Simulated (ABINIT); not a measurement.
# SnS2 (Berndtite-2T): G0W0 in ABINIT against the wavefunction cutoff in GW, part 2 of 2

How does the gap of SnS2 (Berndtite-2T) converge in the wavefunction cutoff in GW?

ABINIT 10.8.3; PBE and many-body steps on it, plane waves. Known limits of the many-body steps: not at the basis limit; exchange with frozen shells missing; no spin-orbit coupling; coarse k mesh.

So far. Step 2 (Screening, 3×3×2 mesh, 122 bands, screening to 163.3 eV): Local fields lower ε∞ by 14 %. On a Γ-centred mesh this coarse the value itself is usually too large, while a short band sum pulls it down. Step 5 (16 Ha): The gap on the mesh goes from 1.89 eV to 2.61 eV, a correction of +0.72 eV.

The database entry behind the starting cell differs from later determinations by our own check (c about 0.5 % short), so it need not match the best structure at ambient conditions.

### Step 6. Screening, 3×3×2 mesh, 122 bands, screening to 163.3 eV

This step: RPA screening on PBE, plane waves, norm-conserving pseudopotentials.

run.abi

```
acell 3*1.0 Angstrom
rprim 
  3.639000000016 -0.000000000004 0.000000000000
  -1.819500000005 3.151466444388 0.000000000000
  0.000000000000 0.000000000000 5.868000000000
ntypat 2
znucl 50 16
natom 3
typat 1 2 2
xred 
  0.000000000000 0.000000000000 0.000000000000
  0.333333333333 0.666666666667 0.250000000000
  0.666666666667 0.333333333333 0.750000000000
pp_dirpath "pseudos"
pseudos "Sn.upf, S.upf"
ecut 32
ngkpt 3 3 2
nshiftk 1
shiftk 0 0 0
kptopt 1
chksymbreak 0
istwfk *1
occopt 1
irdwfk 1
optdriver 3
nband 122
ecuteps 6
inclvkb 2
awtr 1
symchi 1
ecutwfn 24
indata_prefix "in"
outdata_prefix "out"
tmpdata_prefix "tmp"
```

The run is started by

```console
OMP_NUM_THREADS=1 mpirun -n 8 abinit run.abi > log
```

Output:

```text
.Version 10.8.3 of ABINIT. v10.8.2 released Aug 2026.

 Symmetries : space group P-3 m 1 (#164); Bravais hP (primitive hexag.)
[... echo of the input left out ...]
== DATASET  1 ==================================================================
-   mpi_nproc: 8, omp_nthreads: 1 (-1 if OMP is not activated)

--- !DatasetInfo
iteration_state: {dtset: 1, }
dimensions: {natom: 3, nkpt: 6, mband: 122, nsppol: 1, nspinor: 1, nspden: 1, mpw: 2563, }
cutoff_energies: {ecut:  24.0, pawecutdg:  -1.0, }
[...]
--------------------------------------------------------------------------------
[... chi0 elements left out ...]
 For q-point:  0.000010 0.000020 0.000030
  dielectric constant =  10.9895
  dielectric constant without local fields =  12.8034

  Average fulfillment of the sum rule on Im[epsilon] for q-point    1 :     80.15  [%]
[... wings left out ...]
  q-point number  2        q = ( 0.333333, 0.000000, 0.000000) [r.l.u.]
--------------------------------------------------------------------------------
[... chi0 elements left out ...]
  Average fulfillment of the sum rule on Im[epsilon] for q-point    2 :     87.53  [%]

 [... 4 further q-points ...]
```

Elapsed: 7.7 s, on 8 MPI ranks of Intel Xeon Platinum 8488C (Sapphire Rapids), shared host; peak memory 0.99 GiB.

Numbers from this step:

* ε∞ with local fields, on this mesh, along the program's q direction: 10.99
* the same without local fields: 12.80
* plasma frequency: 23.08 eV
* plane waves in the screening matrix: 313

### Step 7. 24 Ha

This step: G0W0 on PBE, plane waves, norm-conserving pseudopotentials.

run.abi, as its differences from that of step 6:

```diff
@@ -24,8 +24,17 @@
 irdwfk 1
-optdriver 3
+optdriver 4
 nband 122
+gwcalctyp 0
+ecutsigx 24
+symsigma 1
+nkptgw 2
+kptgw 
+  0.0000000000 0.0000000000 0.0000000000
+  0.3333333333 0.0000000000 0.5000000000
+bdgw 
+  11 15
+  12 15
 ecuteps 6
-inclvkb 2
-awtr 1
-symchi 1
+irdscr 1
+ppmodel 1
 ecutwfn 24
```

Output:

```text
.Version 10.8.3 of ABINIT. v10.8.2 released Aug 2026.

 Symmetries : space group P-3 m 1 (#164); Bravais hP (primitive hexag.)
[... echo of the input left out ...]
== DATASET  1 ==================================================================
-   mpi_nproc: 8, omp_nthreads: 1 (-1 if OMP is not activated)

--- !DatasetInfo
iteration_state: {dtset: 1, }
dimensions: {natom: 3, nkpt: 6, mband: 122, nsppol: 1, nspinor: 1, nspden: 1, mpw: 2563, }
cutoff_energies: {ecut:  24.0, pawecutdg:  -1.0, }
[...]
Band     E0 <VxcDFT>   SigX SigC(E0)      Z dSigC/dE  Sig(E)    E-E0       E
[...]
14   5.663 -12.433  -8.730  -3.319   0.792  -0.263 -12.129   0.304   5.967
       15   8.753 -10.737  -6.262  -4.159   0.800  -0.249 -10.484   0.253   9.006

== END DATASET(S) ==============================================================
================================================================================

 -outvars: echo values of variables after computation  --------
           etotal      0.0000000000E+00
            nband         122
             nkpt           6
          spgroup         164
 [... the other variables as echoed above ...]

 Calculation completed.
```

Run time: 7.6 s. Hardware: 8 MPI ranks; peak memory 1.1 GiB; 59 s of CPU time.

This step gave:

```
G0W0 gap on the points computed              : 2.635 eV
starting gap on the mesh                     : 1.890 eV
k of the valence top                         : 0, 0, 0
k of the conduction bottom                   : 0.3333, 0, 0.5
least direct G0W0 gap on the computed points : 2.706 eV
```

Against the run before, the gap moves by +0.022 eV.

### Step 8. Screening, 3×3×2 mesh, 122 bands, screening to 163.3 eV

This step: RPA screening on PBE, plane waves, norm-conserving pseudopotentials.

run.abi, as its differences from that of step 7:

```diff
@@ -24,18 +24,8 @@
 irdwfk 1
-optdriver 4
+optdriver 3
 nband 122
-gwcalctyp 0
-ecutsigx 24
-symsigma 1
-nkptgw 2
-kptgw 
-  0.0000000000 0.0000000000 0.0000000000
-  0.3333333333 0.0000000000 0.5000000000
-bdgw 
-  11 15
-  12 15
 ecuteps 6
-irdscr 1
-ppmodel 1
-ecutwfn 24
+inclvkb 2
+awtr 1
+symchi 1
 indata_prefix "in"
```

Output:

```text
.Version 10.8.3 of ABINIT. v10.8.2 released Aug 2026.

 Symmetries : space group P-3 m 1 (#164); Bravais hP (primitive hexag.)
[... echo of the input left out ...]
== DATASET  1 ==================================================================
-   mpi_nproc: 8, omp_nthreads: 1 (-1 if OMP is not activated)

--- !DatasetInfo
iteration_state: {dtset: 1, }
dimensions: {natom: 3, nkpt: 6, mband: 122, nsppol: 1, nspinor: 1, nspden: 1, mpw: 3959, }
cutoff_energies: {ecut:  32.0, pawecutdg:  -1.0, }
[...]
--------------------------------------------------------------------------------
[... chi0 elements left out ...]
 For q-point:  0.000010 0.000020 0.000030
  dielectric constant =  10.9883
  dielectric constant without local fields =  12.8020

  Average fulfillment of the sum rule on Im[epsilon] for q-point    1 :     80.17  [%]
[... wings left out ...]
  q-point number  2        q = ( 0.333333, 0.000000, 0.000000) [r.l.u.]
--------------------------------------------------------------------------------
[... chi0 elements left out ...]
  Average fulfillment of the sum rule on Im[epsilon] for q-point    2 :     87.55  [%]

 [... 4 further q-points ...]
```

It took 19 s on 8 MPI ranks; peak memory 1.3 GiB; 2.5 min of CPU time.

This step gave:

```yaml
eps_infinity_with_local_fields_on_this_mesh_along_the_program_s_q_direction: 10.99
the_same_without_local_fields: 12.80
plasma_frequency: 23.08 eV
plane_waves_in_the_screening_matrix: 313
```

### Step 9. 32 Ha

This step: G0W0 on PBE, plane waves, norm-conserving pseudopotentials.

run.abi, as its differences from that of step 8:

```diff
@@ -24,8 +24,17 @@
 irdwfk 1
-optdriver 3
+optdriver 4
 nband 122
+gwcalctyp 0
+ecutsigx 32
+symsigma 1
+nkptgw 2
+kptgw 
+  0.0000000000 0.0000000000 0.0000000000
+  0.3333333333 0.0000000000 0.5000000000
+bdgw 
+  11 15
+  12 15
 ecuteps 6
-inclvkb 2
-awtr 1
-symchi 1
+irdscr 1
+ppmodel 1
 indata_prefix "in"
```

Output:

```text
.Version 10.8.3 of ABINIT. v10.8.2 released Aug 2026.

 Symmetries : space group P-3 m 1 (#164); Bravais hP (primitive hexag.)
[... echo of the input left out ...]
== DATASET  1 ==================================================================
-   mpi_nproc: 8, omp_nthreads: 1 (-1 if OMP is not activated)

--- !DatasetInfo
iteration_state: {dtset: 1, }
dimensions: {natom: 3, nkpt: 6, mband: 122, nsppol: 1, nspinor: 1, nspden: 1, mpw: 3959, }
cutoff_energies: {ecut:  32.0, pawecutdg:  -1.0, }
[...]
Band     E0 <VxcDFT>   SigX SigC(E0)      Z dSigC/dE  Sig(E)    E-E0       E
[...]
14   5.663 -12.432  -8.731  -3.318   0.792  -0.263 -12.129   0.303   5.965
       15   8.753 -10.737  -6.262  -4.159   0.801  -0.249 -10.484   0.253   9.005

== END DATASET(S) ==============================================================
================================================================================

 -outvars: echo values of variables after computation  --------
           etotal      0.0000000000E+00
            nband         122
             nkpt           6
          spgroup         164
 [... the other variables as echoed above ...]

 Calculation completed.
```

The job ended after 12 s (8 MPI ranks; peak memory 1.3 GiB; 90 s of CPU time).

This step gave:

* G0W0 gap on the points computed: 2.633 eV
* starting gap on the mesh: 1.890 eV
* k of the valence top: 0, 0, 0
* k of the conduction bottom: 0.3333, 0, 0.5
* least direct G0W0 gap on the computed points: 2.705 eV

Against the run before, the gap moves by −0.002 eV.

### Step 10. The runs together

Times are wall times on 8 MPI ranks of Intel Xeon Platinum 8488C (Sapphire Rapids), shared host, good to a factor of about two. A run's time includes the screening step that it read.

| run | mesh | bands | screening cutoff (eV) | DFT gap (eV) | gap on the mesh (eV) | direct (eV) | ε∞ used | time |
| --- | --- | --- | --- | --- | --- | --- | --- | --- |
| 9.6 Ha | 3×3×2 | 122 | 163.3 | 1.890 | 2.643 | 2.714 | 10.99 | 12 s |
| 16 Ha | 3×3×2 | 122 | 163.3 | 1.890 | 2.613 | 2.680 | 11.00 | 13 s |
| 24 Ha | 3×3×2 | 122 | 163.3 | 1.890 | 2.635 | 2.706 | 10.99 | 15 s |
| 32 Ha | 3×3×2 | 122 | 163.3 | 1.890 | 2.633 | 2.705 | 10.99 | 30 s |

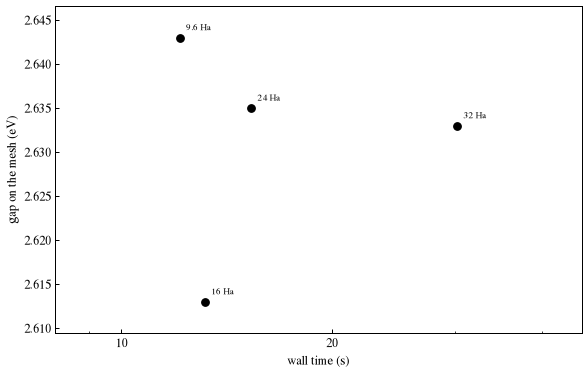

Result against wall time.

### Step 11. Summary of results

| Property | Result |
| --- | --- |
| 9.6 Ha | 2.643 eV |
| 16 Ha | 2.613 eV |
| 24 Ha | 2.635 eV |
| 32 Ha | 2.633 eV |
| known limits | not at the basis limit; exchange with frozen shells missing; no spin-orbit coupling; coarse k mesh |

In words: The setting moved: wavefunction cutoff in GW. From 9.6 Ha to 32 Ha the gap moves by −0.01 eV, for 2.5 times the time, not steadily: it passes through 2.61 eV. It holds to 0.03 eV from 9.6 Ha on. Bands and screening cutoff are coupled, so a series along one setting does not show full convergence. The exchange cutoff follows the wavefunction cutoff here. Bands and cutoff are finite, so the gap is not at the basis limit. The miss can reach some tenths of an eV and take either sign; the mesh is an error of its own. In the G0W0 runs levels were corrected at 2 k points alone, so a gap called «on the mesh» is the least over those, and an edge elsewhere would be missed. The 3×3×2 mesh is coarse for this cell, which bears on the long-range parts of exchange and screening. The norm-conserving file of at least one element keeps a d shell over frozen s and p shells of the same row. Exchange with those shells is missing from the self-energy, an error of 0.3 to 0.9 eV in cases checked, whose sign depends on which edge lies on those atoms. The many-body steps are scalar-relativistic: spin-orbit coupling is not in them.

[Paths, hosts, dates, memory and timing lines, banners, echoed tables and standing remarks are left out of the program output.]

[Logs are printed without paths, hosts, clocks, repeated set-up lines and the standing remarks that a program may print on its own settings, such as how far it seeks lower states.]

[Runs of the session that timed out or met a known fault of the program may be left out.]

[Hosts, paths, dates, database ids (printed as entryN), source tags and the programs' standing remarks are cut or masked in the printed files.]

[G0W0 gaps are taken among the corrected bands and points alone; a level outside them can change the order at an edge.]

[Where the unnamed code stands beside ABINIT at settings called matched, ABINIT's density can come from a denser mesh and the files from another edition; pairs whose starting gaps differed by over 0.03 eV were left out, so agreement reads better than it is.]
